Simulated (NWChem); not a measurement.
# One shape, several levels: doublet [H2]−

Aim: a comparison of 6 runs (U-wB97X/aug-cc-pVTZ, UB2PLYP/aug-cc-pVTZ, UB3LYP/aug-cc-pVTZ, UBHLYP/aug-cc-pVTZ, USVWN5/aug-cc-pVTZ, UCR-CCSD(T)/aug-cc-pVTZ) of doublet [H2]−. 

Program for the calculation: NWChem 7.3.0.

1 further run of the same task is left out (it didn't finish).

**Experimental background.**

H₂ is two protons held by a single σ bond made of one electron pair, and its light nuclei make zero-point motion and isotopic mass matter in almost every measured energy. Coulomb explosion imaging of a supersonic jet gives an equilibrium distance of 1.34 a.u., from a Morse fit to the measured potential [9]. This is unusually short against the accepted value of about 1.4 a.u. and is a poor test of a calculated bond length.

The strength of the bond has been measured very precisely in D₂. Laser spectroscopy of a supersonic beam gives an adiabatic ionization energy of 124745.39374 ± 0.00003 cm⁻¹ between rovibrational ground levels, and a thermochemical cycle then gives D₀ = 36748.36228 ± 0.00003 cm⁻¹ for the centroid of the N = 0 level [5]. The static well depth of D₂ is greater than D₀ by the zero-point energy, roughly 0.19 eV. The static adiabatic ionization energy lies above the measured one by roughly 0.09 eV, because the ion is more weakly bound and has less zero-point energy.

Rotation of H₂ appears in the Raman spectrum of para-enriched gas at about 3 bar and room temperature, with lines at 355 (J = 0→2), 586 (1→3), 812 (2→4) and 1032 cm⁻¹ (3→5) [6]. High in the ground-state well, the v = 11 levels of H₂ with J = 1, 3, 4 and 5 lie at 32937.7554 ± 0.0016, 33186.4791 ± 0.0016, 33380.1025 ± 0.0033 and 33615.5371 ± 0.0018 cm⁻¹ above v = 0, J = 0; they were extracted from two-photon EF–X transitions using known EF level energies [7]. They test the anharmonic part of the potential, not a harmonic frequency.

Electronic excitation weakens the bond. In VUV absorption of D₂, the B state has its v = 0 and v = 1 levels (J = 0) at 90633.47 and 91575.79 cm⁻¹ above the ground level, each ± 0.03 cm⁻¹ [4], a much smaller vibrational spacing than in the ground state. The C ¹Πᵤ⁻ level with v = 0, J = 1 lies at 99424.672 ± 0.006 cm⁻¹, an earlier laser value quoted in [4]. The Q(1) line of the D–X (0,0) band of D₂ is at 113162.66 ± 0.06 cm⁻¹ [8].

Electron energy loss shows broader envelopes. Fits averaged over beam energies of 14–25 keV put the main excitation peak at 12.67 ± 0.02 eV in H₂ and 12.80 ± 0.04 eV in D₂, for gas at about 30 K [2]. A fit with three excitation peaks at 18.6 keV, on gas with 96 % D₂, gives 11.793 ± 0.020, 12.730 ± 0.005 and 14.875 ± 0.011 eV [3]. The two D₂ values near 12.8 eV are not the same quantity: the first is the only excitation peak in its fit, the second is one of three.

The closed shell interacts only weakly with rare gases. At room temperature, the second virial coefficient of the deuteron shielding of dilute D₂, after subtraction of an estimated bulk susceptibility term, is −0.55 ± 0.20 in He, 0.27 ± 0.09 in Ne and −3.78 ± 0.62 ppm mL/mol in Ar [1]. The Ne value is a small difference of two large terms and is opposite in sign to the calculated −0.38 ppm mL/mol, so its sign is not secure.

Sources

[1] "Weak intermolecular interactions in gas-phase NMR" (2011, arXiv:1107.5261)
[2] "Electron scattering on hydrogen and deuterium molecules at 14-25 keV by the "Troitsk nu-mass" experiment" (2016, arXiv:1603.04243)
[3] "Precision measurement of the electron energy-loss function in tritium and deuterium gas for the KATRIN experiment" (2021, arXiv:2105.06930)
[4] "VUV Fourier-transform absorption study of the Lyman and Werner bands in D2" (2012, arXiv:1204.3024)
[5] "Improved Ionization and Dissociation Energies of the Deuterium Molecule" (2022, arXiv:2202.00532)
[6] "Reconversion of Parahydrogen Gas in Surfactant-Coated Glass NMR Tubes" (2023, doi:10.3390/molecules28052329)
[7] "Precision measurements and test of molecular theory in highly excited vibrational states of H2 (v = 11)" (2016, doi:10.1007/s00340-016-6570-1)
[8] "VUV Spectroscopic Study of the D^1\Pi State of Molecular Deuterium" (2013, arXiv:1301.0415)
[9] "Determination of the He-He, Ne-Ne, Ar-Ar, and H$_{2}$ interaction potential by wave function imaging" (2018, arXiv:1802.02787)

This is context; the session makes no direct comparison.

## 1. Starting point

The species is [H2]− (2 atoms), meant as a doublet with charge -1. SMILES of the parent species: `[H][H]`. The coordinates come from a PBE0-D4/def2-TZVP relaxation. That shape belongs to the parent species and isn't relaxed for this state.

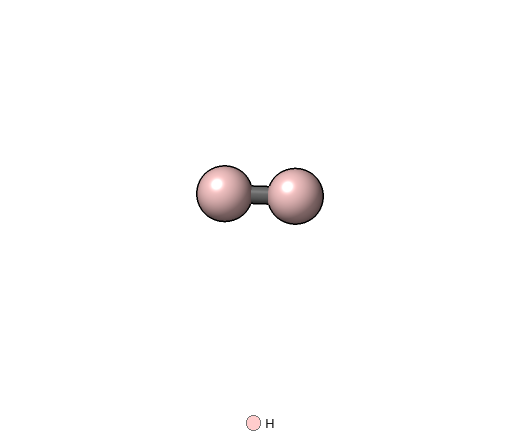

Viewed from a chosen angle; hydrogen pink.

## 2. A single-point energy at U-wB97X/aug-cc-pVTZ (run 1)

Contents of geom.nw:

```
start geom
title "H2 wB97X"
memory 2200 mb
charge -1
geometry units angstroms noautosym nocenter noautoz
   H        0.319300      -0.099200       0.165500
   H       -0.319300       0.099200      -0.165500
end
basis spherical bse
   * library aug-cc-pVTZ
end
dft
   xc wb97x
   mult 2
   grid xfine
   convergence energy 1e-08
   iterations 100
   mulliken
end
task dft
```

Run with:

```sh
$ nwchem geom.nw > geom.out
```

Output:

```text
[...]
          Wavefunction type:  spin polarized.
          No. of atoms     :     2
          No. of electrons :     3
[...]
          Charge           :    -1
          Spin multiplicity:     2
[...]
          AO basis - number of functions:    46
[...]
              XC Information
              --------------
                       wb97x  Method XC Functional
                     Hartree-Fock (Exact) Exchange  1.000
                         wb97x Exchange Functional  1.000
                      wb97x Correlation Functional  1.000
[...]
 d= 0,ls=0.0,diis     1     -1.0927163007 -1.80D+00  2.69D+00  2.91D-02     1.4
[...]
 d= 0,ls=0.0,diis    11     -1.1234425566 -1.22D-12  6.17D-06  1.01D-14    14.6
[...]
         Total DFT energy =       -1.123442556555
      One electron energy =       -2.763948248397
           Coulomb energy =        1.700253501085
    Exchange-Corr. energy =       -0.768962101632
 Nuclear repulsion energy =        0.709214292389
[...]
      Total Density - Mulliken Population Analysis
     ---------------------------------------------
    Atom       Charge   Shell Charges
 -----------   ------   -------------------------------------------------------
    1 H    1     1.50   0.26  0.55  0.84  0.56  0.00 -0.04 -0.68 -0.00 -0.00
    2 H    1     1.50   0.26  0.55  0.84  0.56  0.00 -0.04 -0.68 -0.00 -0.00
[...]
      <S2> =      0.7507 (Exact =     0.7500)
[...]
```

Run time: 15 s. Hardware: 1 thread of Intel Xeon Platinum 8259CL at 2.50GHz (Skylake/Cascade Lake), shared host; peak memory 0.11 GiB.

## 3. The energy at UB2PLYP/aug-cc-pVTZ (run 2)

Contents of sp.nw:

```
start sp
title "H2 energy"
memory stack 880 mb heap 220 mb global 1100 mb
charge -1
geometry units angstrom noautosym nocenter noautoz
  H        0.319300      -0.099200       0.165500
  H       -0.319300       0.099200      -0.165500
end
basis spherical bse
  * library aug-cc-pVTZ
end
dft
  xc hfexch 0.53 becke88 0.47 lyp 0.73 mp2 0.27
  dftmp2 semidirect
  mult 2
  grid xfine
  convergence energy 1e-08
  maxiter 100
  mulliken
end
task dft energy
```

Run with:

```sh
$ nwchem sp.nw > sp.out
```

Output:

```text
[...]
          Wavefunction type:  spin polarized.
          No. of atoms     :     2
          No. of electrons :     3
[...]
          Charge           :    -1
          Spin multiplicity:     2
[...]
          AO basis - number of functions:    46
[...]
              XC Information
              --------------
                     Hartree-Fock (Exact) Exchange  0.530
                    Becke 1988 Exchange Functional  0.470
              Lee-Yang-Parr Correlation Functional  0.730
[...]
 d= 0,ls=0.0,diis     1     -1.0836765012 -1.79D+00  2.83D+00  2.80D-02     0.7
[...]
 d= 0,ls=0.0,diis     9     -1.1134836608 -1.09D-12  3.42D-06  6.65D-14     5.3
[...]
         Total DFT energy =       -1.113483660834
      One electron energy =       -2.765763430436
           Coulomb energy =        1.702541057501
    Exchange-Corr. energy =       -0.759475580287
 Nuclear repulsion energy =        0.709214292389
[...]
      Total Density - Mulliken Population Analysis
     ---------------------------------------------
    Atom       Charge   Shell Charges
 -----------   ------   -------------------------------------------------------
    1 H    1     1.50   0.26  0.56  0.78  0.56  0.00 -0.04 -0.62 -0.00 -0.00
    2 H    1     1.50   0.26  0.56  0.78  0.56  0.00 -0.04 -0.62 -0.00 -0.00
[...]
      <S2> =      0.7501 (Exact =     0.7500)
[...]
  Basis functions       =     46
[...]
```

Run time: 6.3 s. Hardware: 1 thread of Intel Xeon Platinum 8259CL at 2.50GHz (Skylake/Cascade Lake), shared host; peak memory 0.11 GiB.

Runs 3 to 5 aren't shown in full; the table further down has their settings and results.

## 4. The energy at UCR-CCSD(T)/aug-cc-pVTZ (run 6)

Contents of sp.xyz:

```xyz
2
H2 energy
H      0.319300    -0.099200     0.165500
H     -0.319300     0.099200    -0.165500
```

Contents of run.py:

```python
from ase.io import read
from ase.calculators.nwchem import NWChem

system = read('sp.xyz')

calc = NWChem(
    label='sp',
    theory='tce',
    memory='2200 mb',
    basis='aug-cc-pVTZ',
    basispar='spherical bse',
    charge=-1,
    scf={'nopen': '1', 'uhf': None, 'thresh': '1e-08', 'maxiter': '80'},
    tce={'scf': None, 'cr-ccsd(t)': None, 'maxiter': '60'},
    task='energy',
)
system.calc = calc

print(f"energy = {system.get_potential_energy():.6f} eV")
```

Run with:

```sh
$ export ASE_NWCHEM_COMMAND="nwchem PREFIX.nwi > PREFIX.nwo"
$ python run.py
```

Output:

```text
energy = -30.551836 eV
```

The calculator wrote sp.nwi:

```
title "sp"

permanent_dir sp

scratch_dir sp

start sp

geometry units angstrom nocenter noautosym noautoz
  H  3.1929999999999997e-01 -9.9199999999999997e-02 1.6550000000000001e-01
  H  -3.1929999999999997e-01 9.9199999999999997e-02 -1.6550000000000001e-01
end

charge -1

memory 2200 mb

basis spherical bse noprint
   * library aug-cc-pVTZ
end

scf
  nopen 1
  uhf
  thresh 1e-08
  maxiter 80
end
tce
  scf
  cr-ccsd(t)
  maxiter 60
end

task tce energy
```

sp.nwo:

```text
Northwest Computational Chemistry Package (NWChem) 7.3.0
             --------------------------------------------------------

           Job information
           ---------------

    nwchem branch   = 7.3.0
    use scalapack   = T
    input           = sp.nwi
    prefix          = sp.
    data base       = sp/sp.db
    status          = startup
    nproc           =        1

           Memory information
           ------------------

    heap     =     72089594 doubles =      550.0 Mbytes
    stack    =     72089599 doubles =      550.0 Mbytes
    global   =    144179200 doubles =     1100.0 Mbytes (distinct from heap & stack)
    total    =    288358393 doubles =     2200.0 Mbytes
    verify   = yes
    hardfail = no

[... 32 lines left out ...]
            Nuclear Dipole moment (a.u.)
[... 48 lines left out ...]
 1-e energy   =      -3.320896
[... 7 lines left out ...]
         Quadratically convergent UHF
[... 14 lines left out ...]
       Final UHF  results
[... 3 lines left out ...]
      One electron energy =     -2.761978189378
[... 1 line left out ...]
 Nuclear repulsion energy =      0.709214292389
[... 24 lines left out ...]
          Final beta eigenvalues
[... 107 lines left out ...]
                     UHF Final Beta Molecular Orbital Analysis
[... 288 lines left out ...]
 CCSD total energy / hartree       =        -1.122576703716996
[... 1 line left out ...]
 Singles contributions

 Doubles contributions
 CR-CCSD(T)

 CR-CCSD[T]  correction energy / hartree =        -0.000189095929222
 CR-CCSD[T] correlation energy / hartree =        -0.042157647935723
 CR-CCSD[T] total energy / hartree       =        -1.122765799646217
 CR-CCSD(T)  correction energy / hartree =        -0.000182562237794
 CR-CCSD(T) correlation energy / hartree =        -0.042151114244296
 CR-CCSD(T) total energy / hartree       =        -1.122759265954790

 Task  times  cpu:        3.7s     wall:        3.7s
 Total times  cpu:        3.8s     wall:        3.8s
```

Wall time 5.1 s (1 thread of Intel Xeon Platinum 8259CL at 2.50GHz (Skylake/Cascade Lake), shared host); peak memory 0.25 GiB.

## 5. Overview of the runs

| run | level | frozen core orbitals | integration grid | energy (Eh) | HOMO energy (eV) | LUMO energy (eV) | ⟨S²⟩ | wall time |
| --- | --- | --- | --- | --- | --- | --- | --- | --- |
| 1 | U-wB97X/aug-cc-pVTZ | – | xfine | -1.123443 | 1.29 | 4.21 | 0.751 | 15 s |
| 2 | UB2PLYP/aug-cc-pVTZ | 0 | xfine | -1.124445 | 1.89 | 3.64 | 0.750 | 6.3 s |
| 3 | UB3LYP/aug-cc-pVTZ | – | xfine | -1.141434 | 2.12 | 3.09 | 0.750 | 5.7 s |
| 4 | UBHLYP/aug-cc-pVTZ | – | xfine | -1.124652 | 1.92 | 3.60 | 0.750 | 6 s |
| 5 | USVWN5/aug-cc-pVTZ | – | xfine | -1.097772 | 2.38 | 2.77 | 0.750 | 2.6 s |
| 6 | UCR-CCSD(T)/aug-cc-pVTZ | 0 | – | -1.122759 | 1.42 | 4.26 | 0.750 | 5.1 s |

## 6. Results

| quantity | value |
| --- | --- |
| run 6: total energy | -1.12276 Eh |
| run 6: HOMO energy (Hartree–Fock orbitals) (highest over α and β) | 1.42 eV |
| run 6: LUMO energy (Hartree–Fock orbitals) (lowest over α and β) | 4.26 eV |
| run 6: correlation energy | -42.2 mEh |
| run 6: ⟨S²⟩ of the reference determinant | 0.750 |

In words: Totals of different functionals can't be ranked against each other. In runs 1, 2, 3, 4, 5, 6 the HOMO lies above zero, so the outermost electron may be held by the basis alone. All runs together took 41 s, the longest 15 s.
